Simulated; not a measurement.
## Geometry relaxation, with input and output: HfN (part 1 of 2)

HfN (Fm-3m, 2 atoms in the cell), computed with DFT PBEsol, scalar-relativistic, plane waves, PAW, no spin polarisation.

The structure derives from an entry of the Crystallography Open Database. It belongs to a series of runs on one base structure; here: relaxed at 20 GPa. Figures and captions count atoms from 1; the log counts them from 0 in places.

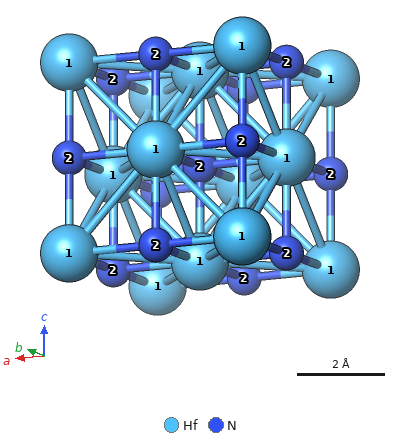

Fig. 1: The input geometry (ball-and-stick view of the cell 4 times as large as that of the calculation, set on its symmetry axes, seen at an oblique angle; atoms are numbered from 1 in the order of the input).

## The input
```yaml
crystal:
  lattice:
    - [0.0, 2.2511619669, 2.2511619669]
    - [2.2511619669, 0.0, 2.2511619669]
    - [2.2511619669, 2.2511619669, 0.0]
  atoms:
    - { symbol: Hf, position: [0.0, 0.0, 0.0] }
    - { symbol: "N", position: [0.5, 0.5, 0.5] }
basis:
  ecutwfc: 420
kpoints:
  mp_grid: { grid: [16, 16, 16] }
hamiltonian:
  xc: pbesol
scf:
  occupations: { method: fermi_dirac, width: 0.15 }
output:
  forces: true
  stress: true
  eigenvalues: true
  write_density: true
  write_potential: true
  elf: true
  volumetric_format: npy
relax:
  adjacent_minimum: "off"
  f_tol: 0.001
  max_steps: 60
  cell: { stress_tol: 0.02, p_target: 20.0 }
```

Run on 1 thread of Intel Xeon @ 2.50GHz (Skylake/Cascade Lake), 189 GiB of memory available, shared host.

Launch command:
```bash
dft run input.yaml --threads 1 --pin off --max-ram 3072MiB --backend cpu --events-out ev --progress --plain --runs-dir out
```

## Output
```
Engine: dft, x86_64-unknown-linux-gnu
Pseudopotentials: kind: paw
Pseudopotential: Hf, paw, valence charge 26, recommended cutoff 420 eV (normal), Hf.paw
Pseudopotential: N, paw, valence charge 5, recommended cutoff 420 eV (normal), N.paw
Functional definition: PBEsol
  exchange = pbesol_x
  correlation = pbesol_c
Crystal: 2 atoms, lattice volume = 22.817 Å³
Basis set: ecut = 420 eV, 459 PW (Γ), exchange–correlation on 48×48×48 points (8 copies of the dense FFT grid, shifted against one another)
Bands: 20, of which v1, the nominal top of the filled ones, is band 16 counted from 1 (15 counted from 0)
Symmetry: 48 space group operations
Space group: Fm-3m (ITA 225), of the structure as read, at distance tolerance 2.8e-5 Å
k-points: 145 of 4096
Non-local potential: Hf, projectors of the file, l = 0: 3, l = 1: 2, l = 2: 2, l = 3: 3
Non-local potential: N, projectors of the file, l = 0: 2, l = 1: 2, l = 2: 1
PAW form: soft (Blöchl's): semilocal exchange-correlation on the pseudo side does not see the compensation charge
PAW frozen core: Hf, regenerated for the run's functional, and the local potential with it (the file was generated under x = pbe(κ = 0.804, μ = 0.2195149727645171), c = pbe(β = 0.06672455060314922))
PAW frozen core: N, regenerated for the run's functional, and the local potential with it (the file was generated under x = pbe(κ = 0.804, μ = 0.2195149727645171), c = pbe(β = 0.06672455060314922))
PAW one-centre angular grid: Hf, 590 points (default); XC on 64 Gauss nodes
PAW one-centre angular grid: N, 110 points (default); XC on 64 Gauss nodes
Initial density: superposition of atomic densities (neutral atoms: chi_scale 0, normalization atom), corrected by the library's trained network
Initial wavefunctions: pseudopotential atomic-orbital guess
Functional: x = pbesol(κ = 0.804, μ = 0.12345679012345678), c = pbesol(β = 0.046)
SCF iter   1: F=—  HF=-15980.275318 eV  |F-HF|=—  |Δ(HF+E_count)|=         —  Δρ=8.61e-3  dr2=1.49e-2  ethr=1.77e-3  ⟨swp⟩=4.8  Hψ=11806  notcnv=0
preconditioner: auto → Kerker (q_TF=auto, 2.871 Å⁻¹)  [metal: Δε(μ)=0.002 eV  Ē_g=19.007 eV  σ=0.150 eV  W_gap=0.00  n_scr=14 (ndim 8)  ℏωp=41.9 eV  f_vac=0.000  D(μ)=0.58/eV (n_scr^D=0)]
SCF iter   2: F=—  HF=-15980.271300 eV  |F-HF|=—  |Δ(HF+E_count)|=   4.02e-3  Δρ=2.39e-3  dr2=9.61e-4  ethr=4.82e-5  ⟨swp⟩=1.7  Hψ=4280  notcnv=0
SCF iter   3: F=—  HF=-15980.271091 eV  |F-HF|=—  |Δ(HF+E_count)|=   2.09e-4  Δρ=8.71e-4  dr2=1.10e-4  ethr=3.10e-6  ⟨swp⟩=2.0  Hψ=3393  notcnv=0
SCF iter   4: F=—  HF=-15980.271078 eV  |F-HF|=—  |Δ(HF+E_count)|=   1.27e-5  Δρ=3.00e-4  dr2=1.38e-5  ethr=3.54e-7  ⟨swp⟩=2.0  Hψ=5166  notcnv=0
SCF iter   5: F=—  HF=-15980.271055 eV  |F-HF|=—  |Δ(HF+E_count)|=   2.29e-5  Δρ=8.80e-5  dr2=1.24e-6  ethr=4.44e-8  ⟨swp⟩=2.2  Hψ=5201  notcnv=0
SCF iter   6: F=—  HF=-15980.271056 eV  |F-HF|=—  |Δ(HF+E_count)|=   1.30e-6  Δρ=2.11e-5  dr2=6.26e-8  ethr=3.23e-10  ⟨swp⟩=6.7  Hψ=20881  notcnv=0
SCF iter   7: F=-15980.271056 eV  HF=-15980.271056 eV  |F-HF|=4.99e-9  |Δ(HF+E_count)|=   4.40e-8  Δρ=4.44e-6  dr2=3.03e-9  ethr=2.02e-10  ⟨swp⟩=8.6  Hψ=18172  notcnv=0
SCF 1 converged in 7 iterations: F = -15980.271056 eV  dr2 = 3.03e-9
  greatest PAW one-centre occupation: 0.998 electrons in one spin orbital (limit 2), on the Hf atom at site 0 (counted from 0), in its partial waves of l = 3
relax step   1: F+E_penalty+E_count = -15980.27105617 eV  Δ(F+E_penalty+E_count) = +0.000e0 eV  max|allowed force component| = 8.612e-30 eV/Å  Δτ_max = 0.0000 Å  P = +0.003 GPa  Ω = 22.817 Å³  (7 SCF iters, dr2 threshold 1.00e-7 eV, accepted)
Crystal: 2 atoms, lattice volume = 20.503 Å³
Basis set: ecut = 420 eV, 411 PW (Γ), exchange–correlation on 48×48×48 points (8 copies of the dense FFT grid, shifted against one another)
Initial density: handed on by an earlier stage of this run
Initial wavefunctions: those handed on with the density
iter 1 solved again at ethr=1.64e-4 eV; its pass at ethr=3.10e-3 eV (dr2=5.07e-2 eV) is discarded
SCF iter   1: F=—  HF=-15980.038402 eV  |F-HF|=—  |Δ(HF+E_count)|=         —  Δρ=1.62e-2  dr2=5.10e-2  ethr=1.64e-4  ⟨swp⟩=1.0  Hψ=15405  notcnv=0
preconditioner: auto → Kerker (q_TF=auto, 2.923 Å⁻¹)  [metal: Δε(μ)=0.024 eV  Ē_g=19.522 eV  σ=0.150 eV  W_gap=0.04  n_scr=14 (ndim 8)  ℏωp=44.2 eV  f_vac=0.000  D(μ)=0.51/eV (n_scr^D=0)]
SCF iter   2: F=—  HF=-15980.026669 eV  |F-HF|=—  |Δ(HF+E_count)|=   1.17e-2  Δρ=3.86e-3  dr2=2.95e-3  ethr=1.64e-4  ⟨swp⟩=2.0  Hψ=4036  notcnv=0
SCF iter   3: F=—  HF=-15980.026528 eV  |F-HF|=—  |Δ(HF+E_count)|=   1.41e-4  Δρ=1.72e-3  dr2=4.95e-4  ethr=9.51e-6  ⟨swp⟩=2.1  Hψ=4809  notcnv=0
SCF iter   4: F=—  HF=-15980.026569 eV  |F-HF|=—  |Δ(HF+E_count)|=   4.06e-5  Δρ=1.19e-3  dr2=2.78e-4  ethr=1.60e-6  ⟨swp⟩=2.0  Hψ=4640  notcnv=0
SCF iter   5: F=—  HF=-15980.026447 eV  |F-HF|=—  |Δ(HF+E_count)|=   1.22e-4  Δρ=2.25e-4  dr2=1.07e-5  ethr=8.97e-7  ⟨swp⟩=2.2  Hψ=4743  notcnv=0
SCF iter   6: F=—  HF=-15980.026459 eV  |F-HF|=—  |Δ(HF+E_count)|=   1.19e-5  Δρ=1.01e-4  dr2=1.46e-6  ethr=3.44e-8  ⟨swp⟩=2.0  Hψ=5160  notcnv=0
SCF iter   7: F=-15980.026458 eV  HF=-15980.026458 eV  |F-HF|=2.99e-9  |Δ(HF+E_count)|=   9.23e-7  Δρ=1.42e-5  dr2=2.41e-8  ethr=6.45e-10  ⟨swp⟩=6.5  Hψ=20463  notcnv=0
SCF 2 converged in 7 iterations: F = -15980.026458 eV  dr2 = 2.41e-8
  greatest PAW one-centre occupation: 0.998 electrons in one spin orbital (limit 2), on the Hf atom at site 0 (counted from 0), in its partial waves of l = 0
relax step   2: F+E_penalty+E_count = -15980.02645782 eV  Δ(F+E_penalty+E_count) = +2.446e-1 eV  max|allowed force component| = 3.188e-30 eV/Å  Δτ_max = 0.0000 Å  P = +38.365 GPa  Ω = 20.503 Å³  energy of the carried Pulay correction = +8.037e-3 eV  (7 SCF iters, dr2 threshold 2.00e-7 eV, accepted)
Crystal: 2 atoms, lattice volume = 21.549 Å³
iter 1 solved again at ethr=4.76e-5 eV; its pass at ethr=3.10e-3 eV (dr2=1.47e-2 eV) is discarded
SCF iter   1: F=—  HF=-15980.209069 eV  |F-HF|=—  |Δ(HF+E_count)|=         —  Δρ=8.30e-3  dr2=1.46e-2  ethr=4.76e-5  ⟨swp⟩=1.0  Hψ=15333  notcnv=0
preconditioner: auto → Kerker (q_TF=auto, 2.899 Å⁻¹)  [metal: Δε(μ)=0.003 eV  Ē_g=19.353 eV  σ=0.150 eV  W_gap=0.00  n_scr=14 (ndim 8)  ℏωp=43.1 eV  f_vac=0.000  D(μ)=0.54/eV (n_scr^D=0)]
SCF iter   2: F=—  HF=-15980.205747 eV  |F-HF|=—  |Δ(HF+E_count)|=   3.32e-3  Δρ=1.85e-3  dr2=7.48e-4  ethr=4.70e-5  ⟨swp⟩=2.0  Hψ=3758  notcnv=0
SCF iter   3: F=—  HF=-15980.205712 eV  |F-HF|=—  |Δ(HF+E_count)|=   3.51e-5  Δρ=8.57e-4  dr2=1.32e-4  ethr=2.41e-6  ⟨swp⟩=2.0  Hψ=4424  notcnv=0
SCF iter   4: F=—  HF=-15980.205730 eV  |F-HF|=—  |Δ(HF+E_count)|=   1.72e-5  Δρ=5.85e-4  dr2=7.12e-5  ethr=4.25e-7  ⟨swp⟩=2.0  Hψ=4641  notcnv=0
SCF iter   5: F=—  HF=-15980.205697 eV  |F-HF|=—  |Δ(HF+E_count)|=   3.27e-5  Δρ=1.13e-4  dr2=2.73e-6  ethr=2.30e-7  ⟨swp⟩=2.2  Hψ=4759  notcnv=0
SCF iter   6: F=—  HF=-15980.205700 eV  |F-HF|=—  |Δ(HF+E_count)|=   3.28e-6  Δρ=5.15e-5  dr2=3.87e-7  ethr=8.81e-9  ⟨swp⟩=2.0  Hψ=5170  notcnv=0
SCF iter   7: F=-15980.205700 eV  HF=-15980.205700 eV  |F-HF|=9.64e-10  |Δ(HF+E_count)|=   2.07e-7  Δρ=7.58e-6  dr2=7.54e-9  ethr=6.45e-10  ⟨swp⟩=9.0  Hψ=21429  notcnv=0
SCF 3 converged in 7 iterations: F = -15980.205700 eV  dr2 = 7.54e-9
  Residual-converged pass: ⟨swp⟩=1.0  Hψ=3484  notcnv=0  max |occ|·‖R‖ = 7.0e-9 eV (tolerance 1.0e-8 eV)  dr2=7.54e-9  dr2_onsite=2.32e-9  max |Δocc| = 1.8e-10
relax step   3: F+E_penalty+E_count = -15980.20570002 eV  Δ(F+E_penalty+E_count) = -1.792e-1 eV  max|allowed force component| = 4.536e-30 eV/Å  Δτ_max = 0.0000 Å  P = +18.495 GPa  Ω = 21.549 Å³  energy of the carried Pulay correction = +4.299e-3 eV  (7 SCF iters, dr2 threshold 2.00e-7 eV, accepted)
Crystal: 2 atoms, lattice volume = 21.466 Å³
iter 1 solved again at ethr=2.51e-7 eV; its pass at ethr=3.10e-3 eV (dr2=7.79e-5 eV) is discarded
SCF iter   1: F=—  HF=-15980.196073 eV  |F-HF|=—  |Δ(HF+E_count)|=         —  Δρ=6.02e-4  dr2=7.52e-5  ethr=2.51e-7  ⟨swp⟩=2.4  Hψ=13879  notcnv=0
preconditioner: auto → Kerker (q_TF=auto, 2.901 Å⁻¹)  [metal: Δε(μ)=0.008 eV  Ē_g=19.339 eV  σ=0.150 eV  W_gap=0.01  n_scr=14 (ndim 8)  ℏωp=43.2 eV  f_vac=0.000  D(μ)=0.54/eV (n_scr^D=0)]
SCF iter   2: F=—  HF=-15980.196055 eV  |F-HF|=—  |Δ(HF+E_count)|=   1.81e-5  Δρ=1.37e-4  dr2=3.96e-6  ethr=2.43e-7  ⟨swp⟩=2.0  Hψ=3864  notcnv=0
SCF iter   3: F=—  HF=-15980.196055 eV  |F-HF|=—  |Δ(HF+E_count)|=   2.05e-7  Δρ=6.31e-5  dr2=7.06e-7  ethr=1.28e-8  ⟨swp⟩=2.0  Hψ=4498  notcnv=0
SCF iter   4: F=—  HF=-15980.196055 eV  |F-HF|=—  |Δ(HF+E_count)|=   8.37e-8  Δρ=4.22e-5  dr2=3.73e-7  ethr=6.45e-10  ⟨swp⟩=9.2  Hψ=24478  notcnv=0
SCF iter   5: F=-15980.196055 eV  HF=-15980.196055 eV  |F-HF|=1.08e-9  |Δ(HF+E_count)|=   1.85e-7  Δρ=8.53e-6  dr2=1.53e-8  ethr=6.45e-10  ⟨swp⟩=7.7  Hψ=17926  notcnv=0
SCF 4 converged in 5 iterations: F = -15980.196055 eV  dr2 = 1.53e-8
relax step   4: F+E_penalty+E_count = -15980.19605462 eV  Δ(F+E_penalty+E_count) = +9.645e-3 eV  max|allowed force component| = 5.358e-30 eV/Å  Δτ_max = 0.0000 Å  P = +19.901 GPa  Ω = 21.466 Å³  energy of the carried Pulay correction = +4.589e-3 eV  (5 SCF iters, dr2 threshold 2.00e-7 eV, accepted)
Crystal: 2 atoms, lattice volume = 21.460 Å³
iter 1 solved again at ethr=1.42e-9 eV; its pass at ethr=3.10e-3 eV (dr2=4.39e-7 eV) is discarded
SCF iter   1: F=—  HF=-15980.195354 eV  |F-HF|=—  |Δ(HF+E_count)|=         —  Δρ=4.44e-5  dr2=4.11e-7  ethr=1.42e-9  ⟨swp⟩=2.2  Hψ=13462  notcnv=0
preconditioner: auto → Kerker (q_TF=auto, 2.901 Å⁻¹)  [metal: Δε(μ)=0.008 eV  Ē_g=19.343 eV  σ=0.150 eV  W_gap=0.01  n_scr=14 (ndim 8)  ℏωp=43.2 eV  f_vac=0.000  D(μ)=0.54/eV (n_scr^D=0)]
SCF iter   2: F=—  HF=-15980.195353 eV  |F-HF|=—  |Δ(HF+E_count)|=   1.00e-6  Δρ=1.33e-5  dr2=3.85e-8  ethr=1.32e-9  ⟨swp⟩=2.0  Hψ=3792  notcnv=0
SCF iter   3: F=-15980.195353 eV  HF=-15980.195353 eV  |F-HF|=2.67e-9  |Δ(HF+E_count)|=   8.04e-9  Δρ=6.58e-6  dr2=7.88e-9  ethr=7.86e-11  ⟨swp⟩=7.1  Hψ=16588  notcnv=0
SCF 5 converged in 3 iterations: F = -15980.195353 eV  dr2 = 7.88e-9
relax step   5: F+E_penalty+E_count = -15980.19535270 eV  Δ(F+E_penalty+E_count) = +7.019e-4 eV  max|allowed force component| = 5.522e-30 eV/Å  Δτ_max = 0.0000 Å  P = +20.001 GPa  Ω = 21.460 Å³  energy of the carried Pulay correction = +4.609e-3 eV  (3 SCF iters, dr2 threshold 2.44e-8 eV, accepted)
Initial wavefunctions: pseudopotential atomic-orbital guess (no wavefunctions were taken with the density)
iter 1 solved again at ethr=1.59e-8 eV; its pass at ethr=3.10e-3 eV (dr2=4.93e-6 eV) is discarded
SCF iter   1: F=—  HF=-15980.191732 eV  |F-HF|=—  |Δ(HF+E_count)|=         —  Δρ=3.06e-4  dr2=2.87e-6  ethr=1.59e-8  ⟨swp⟩=3.2  Hψ=20800  notcnv=0
SCF iter   2: F=—  HF=-15980.191734 eV  |F-HF|=—  |Δ(HF+E_count)|=   1.78e-6  Δρ=1.68e-4  dr2=1.28e-6  ethr=9.26e-9  ⟨swp⟩=2.0  Hψ=5167  notcnv=0
SCF iter   3: F=—  HF=-15980.191734 eV  |F-HF|=—  |Δ(HF+E_count)|=   5.49e-7  Δρ=8.79e-5  dr2=2.89e-7  ethr=4.13e-9  ⟨swp⟩=2.1  Hψ=4370  notcnv=0
SCF iter   4: F=—  HF=-15980.191734 eV  |F-HF|=—  |Δ(HF+E_count)|=   2.16e-7  Δρ=7.28e-6  dr2=6.46e-9  ethr=9.33e-10  ⟨swp⟩=2.0  Hψ=4579  notcnv=0
SCF iter   5: F=—  HF=-15980.191734 eV  |F-HF|=—  |Δ(HF+E_count)|=  3.53e-10  Δρ=2.01e-6  dr2=4.25e-10  ethr=2.08e-11  ⟨swp⟩=2.0  Hψ=5168  notcnv=0
SCF iter   6: F=—  HF=-15980.191734 eV  |F-HF|=—  |Δ(HF+E_count)|=   1.80e-9  Δρ=8.82e-7  dr2=4.15e-11  ethr=1.37e-12  ⟨swp⟩=2.0  Hψ=5208  notcnv=0
SCF iter   7: F=-15980.191734 eV  HF=-15980.191734 eV  |F-HF|=9.09e-12  |Δ(HF+E_count)|=  5.82e-11  Δρ=8.36e-8  dr2=1.16e-12  ethr=1.00e-12  ⟨swp⟩=4.2  Hψ=14312  notcnv=0
SCF 6 converged in 7 iterations: F = -15980.191734 eV  dr2 = 1.16e-12
relax step   6: F+E_penalty+E_count = -15980.19173436 eV  Δ(F+E_penalty+E_count) = +3.618e-3 eV  max|allowed force component| = 5.522e-30 eV/Å  Δτ_max = 0.0000 Å  P = +19.783 GPa  Ω = 21.460 Å³  stress off target by 2.17e-1 GPa  SCF on the basis re-selected at this cell (its energy is not comparable with the rows above)  (7 SCF iters)
basis re-selected at this cell: Δ(F+E_penalty+E_count) = +3.618e-3 eV, ΔP = -0.218 GPa vs the last step (what re-selecting the basis moved, of the pressure what is left beyond the Pulay correction that the steps carried, after the strain that the cell walked since its last selection, with what the two solves' SCF thresholds leave and, on support functions, any second-order correction that the steps lacked; it is no measure of the basis error at this ecutwfc). This SCF's stress stands 2.17e-1 GPa from its target on what of the cell is left free (relax.cell.stress_tol is 2.00e-2 GPa) and its largest allowed force component is 5.52e-30 eV/Å (relax.f_tol is 1.00e-3 eV/Å): not within both, so this SCF does not close the relaxation
Crystal: 2 atoms, lattice volume = 21.448 Å³
iter 1 solved again at ethr=6.04e-9 eV; its pass at ethr=3.10e-3 eV (dr2=1.87e-6 eV) is discarded
SCF iter   1: F=—  HF=-15980.190217 eV  |F-HF|=—  |Δ(HF+E_count)|=         —  Δρ=9.31e-5  dr2=1.80e-6  ethr=6.04e-9  ⟨swp⟩=2.1  Hψ=13190  notcnv=0
preconditioner: auto → Kerker (q_TF=auto, 2.901 Å⁻¹)  [metal: Δε(μ)=0.008 eV  Ē_g=19.344 eV  σ=0.150 eV  W_gap=0.01  n_scr=14 (ndim 8)  ℏωp=43.2 eV  f_vac=0.000  D(μ)=0.54/eV (n_scr^D=0)]
SCF iter   2: F=-15980.190215 eV  HF=-15980.190215 eV  |F-HF|=4.36e-8  |Δ(HF+E_count)|=   1.27e-6  Δρ=2.12e-5  dr2=9.62e-8  ethr=3.79e-10  ⟨swp⟩=6.3  Hψ=18850  notcnv=0
SCF 7 converged in 2 iterations: F = -15980.190215 eV  dr2 = 9.62e-8
relax step   7: F+E_penalty+E_count = -15980.19021532 eV  Δ(F+E_penalty+E_count) = +1.519e-3 eV  max|allowed force component| = 1.578e-29 eV/Å  Δτ_max = 0.0000 Å  P = +19.999 GPa  Ω = 21.448 Å³  energy of the carried Pulay correction = +4.752e-5 eV  (2 SCF iters, dr2 threshold 1.17e-7 eV, accepted)
iter 1 solved again at ethr=1.09e-8 eV; its pass at ethr=3.10e-3 eV (dr2=3.38e-6 eV) is discarded
SCF iter   1: F=—  HF=-15980.190149 eV  |F-HF|=—  |Δ(HF+E_count)|=         —  Δρ=2.08e-5  dr2=8.92e-8  ethr=1.09e-8  ⟨swp⟩=3.3  Hψ=21038  notcnv=0
SCF iter   2: F=—  HF=-15980.190148 eV  |F-HF|=—  |Δ(HF+E_count)|=   9.15e-7  Δρ=1.20e-5  dr2=2.61e-8  ethr=2.88e-10  ⟨swp⟩=2.0  Hψ=4454  notcnv=0
SCF iter   3: F=—  HF=-15980.190148 eV  |F-HF|=—  |Δ(HF+E_count)|=   5.24e-9  Δρ=6.76e-6  dr2=9.33e-9  ethr=8.41e-11  ⟨swp⟩=2.0  Hψ=4856  notcnv=0
SCF iter   4: F=—  HF=-15980.190148 eV  |F-HF|=—  |Δ(HF+E_count)|=   4.28e-9  Δρ=2.27e-6  dr2=1.17e-9  ethr=3.01e-11  ⟨swp⟩=2.0  Hψ=4922  notcnv=0
SCF iter   5: F=—  HF=-15980.190148 eV  |F-HF|=—  |Δ(HF+E_count)|=  8.82e-10  Δρ=7.55e-7  dr2=1.30e-10  ethr=3.78e-12  ⟨swp⟩=2.0  Hψ=4380  notcnv=0
SCF iter   6: F=—  HF=-15980.190148 eV  |F-HF|=—  |Δ(HF+E_count)|=  1.31e-10  Δρ=3.29e-7  dr2=2.22e-11  ethr=1.00e-12  ⟨swp⟩=2.0  Hψ=5056  notcnv=0
SCF iter   7: F=-15980.190148 eV  HF=-15980.190148 eV  |F-HF|=9.09e-12  |Δ(HF+E_count)|=  9.09e-12  Δρ=6.65e-8  dr2=7.45e-13  ethr=1.00e-12  ⟨swp⟩=4.4  Hψ=14188  notcnv=0
SCF 8 converged in 7 iterations: F = -15980.190148 eV  dr2 = 7.45e-13
relax step   8: F+E_penalty+E_count = -15980.19014819 eV  Δ(F+E_penalty+E_count) = +6.713e-5 eV  max|allowed force component| = 3.451e-30 eV/Å  Δτ_max = 0.0000 Å  P = +19.999 GPa  Ω = 21.448 Å³  stress off target by 1.32e-3 GPa  SCF on the basis re-selected at this cell (its energy is not comparable with the rows above)  (7 SCF iters)
```

Run time: the PBEsol cell relaxation behind this (2 atoms in its input) took 89 s (wall time) on one thread of Intel Xeon at 2.5 GHz (Skylake/Cascade Lake). The machine was shared, so the time is rough. The program was a development build.
